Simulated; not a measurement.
# Geometry relaxation, with input and output: Ga$_{4}$N$_{5}$ (part 1 of 3)

- system: Ga$_{4}$N$_{5}$ (slab, 9 atoms in the cell)
- method: DFT PBE, scalar-relativistic, plane waves, PAW, PAW set soft_1, spin-polarised

The structure derives from an entry of the Crystallography Open Database. The input holds or restrains some coordinates. Forces given for the steps count only the free coordinates. Figures and captions count atoms from 1; the log counts them from 0 in places.

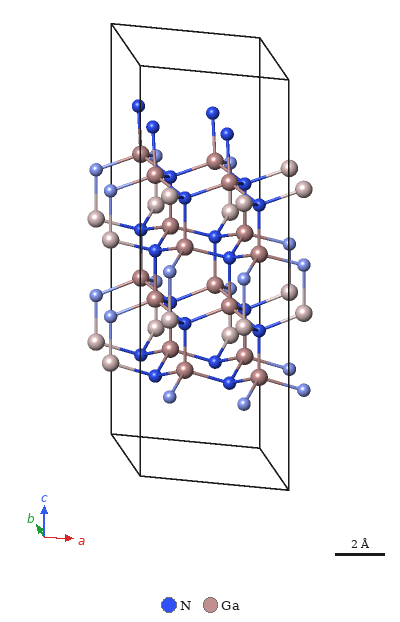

Figure 1. The input geometry (ball-and-stick view of the 2 × 2 repeat of the cell, with the vacuum cut short, seen slightly off an axis; neighbours outside the cell are drawn fainter). An atom can appear more than once, as a periodic image. Near neighbours in the periodic cell (some may lie outside the picture): N has 3 Ga at 1.97 Å; Ga has 4 N at 1.94 to 2.09 Å; N has 4 Ga at 1.94 to 2.09 Å; N has 1 Ga at 1.97 Å.

Results in brief

```csv
quantity,value
outcome,converged under the restraints of the input
electrons treated,77
free energy,−17048.9684 eV
"work function, top face",7.62 eV
"work function, bottom face",6.69 eV
Fermi energy,0.754 eV
gap on the k-point mesh,none (metallic)
net moment of the cell,3.00 μB
integrated absolute moment,3.09 μB
final volume,215.58 Å³
work function (upper face),7.62 eV
"largest force (length of the vector) at the end, held atoms and coordinates included",2.252 eV/Å
hardware,"2 threads of AMD EPYC (Zen 5), 32 GiB of memory available, shared host"
wall time,54 s (CPU time 1.8 min)
peak memory,0.93 GiB
```

Notes

Notes on the run: the exchange-correlation potential is rough where the density is thin.

Input file
```yaml
crystal:
  lattice:
    - [3.2186527295, 0.0, 0.0]
    - [-1.6093263648, 2.7874350297, 0.0]
    - [0.0, 0.0, 24.0281843518]
  atoms:
    - { symbol: "N", position: [0.3333333333, 0.6666666667, 0.1664711716] }
    - { symbol: Ga, position: [0.6666666667, 0.3333333333, 0.1933710436] }
    - { symbol: "N", position: [0.6666666667, 0.3333333333, 0.2755823724] }
    - { symbol: Ga, position: [0.3333333333, 0.6666666667, 0.3024822443] }
    - { symbol: "N", position: [0.3333333333, 0.6666666667, 0.3877397629] }
    - { symbol: Ga, position: [0.6666666667, 0.3333333333, 0.4109598618] }
    - { symbol: "N", position: [0.6666666667, 0.3333333333, 0.497742684] }
    - { symbol: Ga, position: [0.3333333333, 0.6666666667, 0.5213953817] }
    - { symbol: "N", position: [0.3333333333, 0.8333333333, 0.6002890892], spin: 3.0 }
basis:
  ecutwfc: 420
kpoints:
  mp_grid: { grid: [9, 9, 1] }
hamiltonian:
  xc: pbe
  pseudopotentials: { kind: paw, paw: { folder: soft_1 } }
scf:
  occupations: { method: gaussian, width: 0.05 }
output:
  forces: true
  eigenvalues: true
  populations: true
  write_density: true
  write_potential: true
  elf: true
  volumetric_format: npy
magnetization:
  spin_polarized: true
relax:
  adjacent_minimum: "off"
  f_tol: 0.025
  max_steps: 16
  constraints: [{ sites: [0, 1, 2, 3, 4, 5, 6, 7] }, { sites: [8], fix: xy }]
efield:
  axis: 3
  dipole_correction: true
  ramp_width: 0.04
```

Launch command:
```bash
dft run input.yaml --threads 2 --pin off --max-ram 6144MiB --backend cpu --events-out ev --progress --plain --runs-dir out
```

Log
```
Engine: dft, x86_64-unknown-linux-gnu
Pseudopotentials: kind: paw
Pseudopotential: N, paw, valence charge 5, recommended cutoff 420 eV (normal), [file]
Pseudopotential: Ga, paw, valence charge 13, recommended cutoff 420 eV (normal), [file]
Functional definition: PBE
  parameter kappa = 0.804
  parameter beta = 0.06672455060314922
  exchange = pbe_x(kappa = kappa, mu = beta*pi^2/3)
  correlation = pbe_c(beta = beta)
Crystal: 9 atoms, lattice volume = 215.576 Å³
Basis set: ecut = 420 eV, 4317 PW (Γ), exchange–correlation on 48×48×324 points (8 copies of the dense FFT grid, shifted against one another)
Bands: 49, of which v1, the nominal top of the filled ones, is band 39 counted from 1 (38 counted from 0)
Symmetry: 1 space group operations
k-points: 41 of 81 (time reversal used)
Non-local potential: N, projectors of the file, l = 0: 2, l = 1: 2, l = 2: 1
Non-local potential: Ga, projectors of the file, l = 0: 2, l = 1: 2, l = 2: 3, l = 3: 1
PAW form: soft (Blöchl's): semilocal exchange-correlation on the pseudo side does not see the compensation charge
PAW one-centre angular grid: N, 110 points (default); XC on 64 Gauss nodes
PAW one-centre angular grid: Ga, 590 points (default); XC on 64 Gauss nodes
Initial density: superposition of atomic densities (neutral atoms: chi_scale 0, normalization atom)
Starting moments: Σ|m| = 3 μB on 1 of 9 sites
Initial wavefunctions: pseudopotential atomic-orbital guess
Functional: x = pbe(κ = 0.804, μ = 0.2195149727645171), c = pbe(β = 0.06672455060314922)
SCF iter   1: F=—  HF=-17056.919273 eV  |F-HF|=—  |Δ(HF+E_count)|=         —  Δρ=5.59e-2 (↑5.59e-2 ↓5.40e-2)  dr2=5.28e1  dr2_m=6.64e-2  M=3.000 μB ∫|m|=3.002 μB  β_m=0.30  ethr=3.10e-3  p=0.000 e·Å  D=1.07e-6 V/Å  ΔV_dip=-0.00 eV  dr2_dipole=1.96e1  V_vac-E_F(+/−)=8.68/8.68 eV  ⟨swp⟩=7.5  Hψ=17196  notcnv=0  defer=24
efield: sawtooth ramp at fractional position 0.8634 (placed from the atoms, in the widest stretch of the axis that holds none; the zero of the levels goes with the place), width 0.0400; the density the first Hamiltonian is built on has a dipole p = 0.000 e·Å; the dipole correction subtracts the counter field D = 1.07e-6 V/Å, which shifts the + side's vacuum level by -0.00 eV against the − side's; the planar-averaged density in the ramp window peaks in size at 2.6e-6 e/Å³
preconditioner: auto → Resta (q_TF=auto, 2.298 Å⁻¹)  ε∞=3.1  [insulator: Δε(μ)=1.058 eV  Ē_g=15.179 eV  σ=0.050 eV  W_gap=1.00  n_scr=34 (ndim 8)  ℏωp=22.2 eV  f_vac=0.461  D(μ)=0.00/eV (n_scr^D=0)  ε∞_Penn≈3.1  vacuum switching on, ρ_ref=1.7e-2 e/Å³]
spin=Collinear: Resta preconditioning applied to the charge; magnetization (m = ρ↑ − ρ↓) channel mixes plain (no charge-response kernel on spin).
SCF iter   2: F=—  HF=-17080.280181 eV  |F-HF|=—  |Δ(HF+E_count)|=    2.34e1  Δρ=1.15e-1 (↑6.91e-2 ↓1.15e-1)  dr2=1.25e3  dr2_m=3.61e0  M=0.546 μB ∫|m|=0.761 μB  β_m=0.30  ethr=3.10e-3  p=0.685 e·Å  D=5.75e-1 V/Å  ΔV_dip=-13.82 eV  dr2_dipole=1.07e3  V_vac-E_F(+/−)=-1.07/12.75 eV  ⟨swp⟩=8.1  Hψ=12077  notcnv=0  defer=303  κ⁻¹=1.0e0(r=1)
preconditioner: auto → LDOS  [metal: Δε(μ)=0.025 eV  Ē_g=14.944 eV  σ=0.050 eV  W_gap=0.27  n_scr=34 (ndim 8)  ℏωp=22.2 eV  f_vac=0.462  D(μ)=4.57/eV (n_scr^D=14)]
spin=Collinear: LDOS preconditioning applied to the charge; magnetization (m = ρ↑ − ρ↓) channel mixes plain (no charge-response kernel on spin).
SCF iter   3: F=—  HF=-17050.630668 eV  |F-HF|=—  |Δ(HF+E_count)|=    2.96e1  Δρ=3.28e-2 (↑3.28e-2 ↓3.09e-2)  dr2=1.28e1  dr2_m=2.60e-1  M=2.673 μB ∫|m|=2.678 μB  β_m=1.00  ethr=3.10e-3  p=0.064 e·Å  D=5.40e-2 V/Å  ΔV_dip=-1.30 eV  dr2_dipole=3.27e0  V_vac-E_F(+/−)=8.20/9.50 eV  ⟨swp⟩=4.5  Hψ=9512  notcnv=0  defer=290  κ⁻¹=5.2e-4(r=2)
SCF iter   4: F=—  HF=-17049.421821 eV  |F-HF|=—  |Δ(HF+E_count)|=    1.21e0  Δρ=3.72e-2 (↑1.95e-2 ↓3.72e-2)  dr2=4.62e1  dr2_m=4.59e-1  M=1.504 μB ∫|m|=1.671 μB  β_m=0.30  ethr=3.10e-3  p=0.116 e·Å  D=9.74e-2 V/Å  ΔV_dip=-2.34 eV  dr2_dipole=3.79e1  V_vac-E_F(+/−)=6.48/8.82 eV  ⟨swp⟩=3.7  Hψ=8615  notcnv=0  defer=353  κ⁻¹=8.1e-5(r=3)
SCF iter   5: F=—  HF=-17049.000486 eV  |F-HF|=—  |Δ(HF+E_count)|=   4.21e-1  Δρ=1.89e-2 (↑1.07e-2 ↓1.89e-2)  dr2=6.01e0  dr2_m=1.07e-1  M=2.322 μB ∫|m|=2.395 μB  β_m=1.00  ethr=3.10e-3  p=0.088 e·Å  D=7.43e-2 V/Å  ΔV_dip=-1.78 eV  dr2_dipole=4.83e0  V_vac-E_F(+/−)=6.88/8.66 eV  ⟨swp⟩=2.8  Hψ=5295  notcnv=0  defer=236  κ⁻¹=2.7e-5(r=4)
SCF iter   6: F=—  HF=-17049.231131 eV  |F-HF|=—  |Δ(HF+E_count)|=   2.31e-1  Δρ=2.79e-2 (↑1.04e-2 ↓2.79e-2)  dr2=2.23e1  dr2_m=2.60e-1  M=2.771 μB ∫|m|=2.825 μB  β_m=1.00  ethr=3.10e-3  p=0.021 e·Å  D=1.77e-2 V/Å  ΔV_dip=-0.43 eV  dr2_dipole=1.62e1  V_vac-E_F(+/−)=7.13/7.55 eV  ⟨swp⟩=3.2  Hψ=5976  notcnv=0  defer=266  κ⁻¹=1.6e-5(r=5)
SCF iter   7: F=—  HF=-17049.210161 eV  |F-HF|=—  |Δ(HF+E_count)|=   2.10e-2  Δρ=1.85e-2 (↑1.27e-2 ↓1.85e-2)  dr2=1.89e1  dr2_m=3.80e-2  M=2.961 μB ∫|m|=2.997 μB  β_m=1.00  ethr=3.10e-3  p=0.005 e·Å  D=3.97e-3 V/Å  ΔV_dip=-0.10 eV  dr2_dipole=1.45e1  V_vac-E_F(+/−)=7.18/7.27 eV  ⟨swp⟩=2.1  Hψ=4910  notcnv=0  defer=306  κ⁻¹=1.6e-5(r=6)
SCF iter   8: F=—  HF=-17048.923431 eV  |F-HF|=—  |Δ(HF+E_count)|=   2.87e-1  Δρ=1.26e-2 (↑1.26e-2 ↓1.16e-2)  dr2=1.21e1  dr2_m=1.78e-3  M=2.878 μB ∫|m|=2.909 μB  β_m=1.20  ethr=3.10e-3  p=0.016 e·Å  D=1.30e-2 V/Å  ΔV_dip=-0.31 eV  dr2_dipole=9.51e0  V_vac-E_F(+/−)=7.04/7.35 eV  ⟨swp⟩=1.2  Hψ=3944  notcnv=0  defer=325
Mixer restart at iter 8: flushing history
spin-set hold released at iteration 8 (site moments contracting): the magnetisation degrees of freedom join the quasi-Newton model from the next iteration; the mixer history was flushed
SCF iter   9: F=—  HF=-17048.761515 eV  |F-HF|=—  |Δ(HF+E_count)|=   1.62e-1  Δρ=8.65e-3 (↑8.65e-3 ↓3.09e-3)  dr2=2.71e0  dr2_m=3.19e-2  M=2.732 μB ∫|m|=2.773 μB  β_m=0.41  ethr=3.10e-3  p=0.035 e·Å  D=2.96e-2 V/Å  ΔV_dip=-0.71 eV  dr2_dipole=2.09e0  V_vac-E_F(+/−)=7.00/7.71 eV  ⟨swp⟩=1.5  Hψ=4458  notcnv=0  defer=335
density mixer auto → msr1: a metal under ldos (density of states about μ 0.80 of a free-electron gas's, 34 screened modes)
SCF iter  10: F=—  HF=-17048.928970 eV  |F-HF|=—  |Δ(HF+E_count)|=   1.67e-1  Δρ=2.38e-2 (↑5.22e-3 ↓2.38e-2)  dr2=5.82e0  dr2_m=4.02e-1  M=2.762 μB ∫|m|=2.870 μB  β_m=0.13  ethr=3.10e-3  p=0.048 e·Å  D=4.06e-2 V/Å  ΔV_dip=-0.98 eV  dr2_dipole=4.69e0  V_vac-E_F(+/−)=6.75/7.73 eV  ⟨swp⟩=1.3  Hψ=3946  notcnv=0  defer=339  recentre
SCF iter  11: F=—  HF=-17048.843819 eV  |F-HF|=—  |Δ(HF+E_count)|=   8.52e-2  Δρ=9.94e-3 (↑6.46e-3 ↓9.94e-3)  dr2=1.58e-1  dr2_m=1.29e-1  M=2.819 μB ∫|m|=2.885 μB  β_m=0.45  ethr=3.10e-3  p=0.024 e·Å  D=2.01e-2 V/Å  ΔV_dip=-0.48 eV  dr2_dipole=1.31e-1  V_vac-E_F(+/−)=7.06/7.54 eV  ⟨swp⟩=1.3  Hψ=4472  notcnv=0  defer=317
SCF iter  12: F=—  HF=-17048.944755 eV  |F-HF|=—  |Δ(HF+E_count)|=   1.01e-1  Δρ=1.30e-2 (↑4.64e-3 ↓1.30e-2)  dr2=1.55e0  dr2_m=1.38e-1  M=2.964 μB ∫|m|=3.047 μB  β_m=0.28  ethr=2.05e-4  p=0.007 e·Å  D=6.13e-3 V/Å  ΔV_dip=-0.15 eV  dr2_dipole=1.27e0  V_vac-E_F(+/−)=7.22/7.37 eV  ⟨swp⟩=2.7  Hψ=5823  notcnv=0  defer=334
SCF iter  13: F=—  HF=-17048.965496 eV  |F-HF|=—  |Δ(HF+E_count)|=   2.07e-2  Δρ=2.40e-3 (↑1.76e-3 ↓2.40e-3)  dr2=6.89e-2  dr2_m=2.21e-3  M=3.000 μB ∫|m|=3.090 μB  β_m=0.42  ethr=2.05e-4  p=-0.030 e·Å  D=-2.55e-2 V/Å  ΔV_dip=0.61 eV  dr2_dipole=2.61e-2  V_vac-E_F(+/−)=7.55/6.94 eV  ⟨swp⟩=3.0  Hψ=6673  notcnv=0  defer=347
SCF iter  14: F=—  HF=-17048.965148 eV  |F-HF|=—  |Δ(HF+E_count)|=   3.49e-4  Δρ=2.52e-3 (↑8.57e-4 ↓2.52e-3)  dr2=5.08e-2  dr2_m=2.84e-3  M=3.000 μB ∫|m|=3.096 μB  β_m=0.52  ethr=8.95e-5  p=-0.043 e·Å  D=-3.65e-2 V/Å  ΔV_dip=0.88 eV  dr2_dipole=2.58e-2  V_vac-E_F(+/−)=7.62/6.74 eV  ⟨swp⟩=1.9  Hψ=6164  notcnv=0  defer=357
SCF iter  15: F=—  HF=-17048.967301 eV  |F-HF|=—  |Δ(HF+E_count)|=   2.15e-3  Δρ=3.45e-3 (↑1.30e-3 ↓3.45e-3)  dr2=1.60e-1  dr2_m=1.02e-2  M=3.000 μB ∫|m|=3.082 μB  β_m=0.68  ethr=6.59e-5  p=-0.034 e·Å  D=-2.89e-2 V/Å  ΔV_dip=0.69 eV  dr2_dipole=1.31e-1  V_vac-E_F(+/−)=7.54/6.84 eV  ⟨swp⟩=2.2  Hψ=5253  notcnv=0  defer=357  recentre
SCF iter  16: F=—  HF=-17048.968493 eV  |F-HF|=—  |Δ(HF+E_count)|=   1.19e-3  Δρ=1.60e-3 (↑5.79e-4 ↓1.60e-3)  dr2=5.52e-2  dr2_m=1.85e-3  M=3.000 μB ∫|m|=3.088 μB  β_m=0.65  ethr=6.59e-5  p=-0.041 e·Å  D=-3.47e-2 V/Å  ΔV_dip=0.83 eV  dr2_dipole=4.35e-2  V_vac-E_F(+/−)=7.59/6.75 eV  ⟨swp⟩=1.1  Hψ=3999  notcnv=0  defer=357
SCF iter  17: F=—  HF=-17048.968232 eV  |F-HF|=—  |Δ(HF+E_count)|=   2.61e-4  Δρ=1.27e-3 (↑4.08e-4 ↓1.27e-3)  dr2=3.56e-2  dr2_m=1.14e-3  M=3.000 μB ∫|m|=3.088 μB  β_m=0.82  ethr=6.59e-5  p=-0.043 e·Å  D=-3.57e-2 V/Å  ΔV_dip=0.86 eV  dr2_dipole=2.80e-2  V_vac-E_F(+/−)=7.60/6.74 eV  ⟨swp⟩=1.0  Hψ=3740  notcnv=0  defer=353
SCF iter  18: F=—  HF=-17048.967984 eV  |F-HF|=—  |Δ(HF+E_count)|=   2.49e-4  Δρ=5.29e-4 (↑2.32e-4 ↓5.29e-4)  dr2=4.80e-3  dr2_m=2.21e-4  M=3.000 μB ∫|m|=3.088 μB  β_m=0.81  ethr=4.62e-5  p=-0.045 e·Å  D=-3.77e-2 V/Å  ΔV_dip=0.91 eV  dr2_dipole=3.34e-3  V_vac-E_F(+/−)=7.61/6.71 eV  ⟨swp⟩=1.1  Hψ=3650  notcnv=0  defer=353
SCF iter  19: F=—  HF=-17048.967980 eV  |F-HF|=—  |Δ(HF+E_count)|=   3.23e-6  Δρ=1.19e-4 (↑1.04e-4 ↓1.19e-4)  dr2=2.68e-4  dr2_m=5.11e-6  M=3.000 μB ∫|m|=3.089 μB  β_m=0.69  ethr=6.23e-6  p=-0.046 e·Å  D=-3.90e-2 V/Å  ΔV_dip=0.94 eV  dr2_dipole=1.14e-4  V_vac-E_F(+/−)=7.63/6.69 eV  ⟨swp⟩=1.8  Hψ=4583  notcnv=0  defer=369
SCF iter  20: F=—  HF=-17048.967960 eV  |F-HF|=—  |Δ(HF+E_count)|=   2.01e-5  Δρ=6.14e-5 (↑6.14e-5 ↓5.92e-5)  dr2=1.07e-4  dr2_m=2.07e-6  M=3.000 μB ∫|m|=3.089 μB  β_m=0.74  ethr=3.48e-7  p=-0.047 e·Å  D=-3.90e-2 V/Å  ΔV_dip=0.94 eV  dr2_dipole=4.44e-5  V_vac-E_F(+/−)=7.63/6.69 eV  ⟨swp⟩=2.0  Hψ=5754  notcnv=0  defer=369
SCF iter  21: F=—  HF=-17048.967959 eV  |F-HF|=—  |Δ(HF+E_count)|=   1.77e-6  Δρ=3.38e-5 (↑2.39e-5 ↓3.38e-5)  dr2=2.41e-5  dr2_m=4.02e-7  M=3.000 μB ∫|m|=3.089 μB  β_m=0.71  ethr=1.39e-7  p=-0.047 e·Å  D=-3.92e-2 V/Å  ΔV_dip=0.94 eV  dr2_dipole=5.67e-6  V_vac-E_F(+/−)=7.63/6.68 eV  ⟨swp⟩=2.0  Hψ=5429  notcnv=0  defer=369
SCF iter  22: F=-17048.967939 eV  HF=-17048.967958 eV  |F-HF|=1.85e-5  |Δ(HF+E_count)|=   6.81e-7  Δρ=2.15e-5 (↑1.62e-5 ↓2.15e-5)  dr2=1.38e-5  dr2_m=2.29e-7  M=3.000 μB ∫|m|=3.089 μB  ethr=2.03e-8  p=-0.047 e·Å  D=-3.92e-2 V/Å  ΔV_dip=0.94 eV  dr2_dipole=6.59e-6  V_vac-E_F(+/−)=7.63/6.69 eV  ⟨swp⟩=23.1  Hψ=40237  notcnv=0
SCF 1 converged in 22 iterations: F = -17048.967939 eV  dr2 = 1.38e-5
  greatest PAW one-centre occupation: 0.996 electrons in one spin orbital (limit 2), on the Ga atom at site 1 (counted from 0), in its partial waves of l = 2
relax step   1: F+E_penalty+E_count = -17048.96793934 eV  Δ(F+E_penalty+E_count) = +0.000e0 eV  max|allowed force component| = 8.884e-2 eV/Å  Δτ_max = 0.0000 Å  (22 SCF iters, dr2 threshold 1.56e-5 eV, accepted)
Initial density: handed on by an earlier stage of this run
Starting moments: Σ|m| = 3 μB on 1 of 9 sites; this step starts from the density that it was given
Initial wavefunctions: those handed on with the density
iter 1 solved again at ethr=7.08e-6 eV; its pass at ethr=3.10e-3 eV (dr2=5.45e-3 eV) is discarded
```
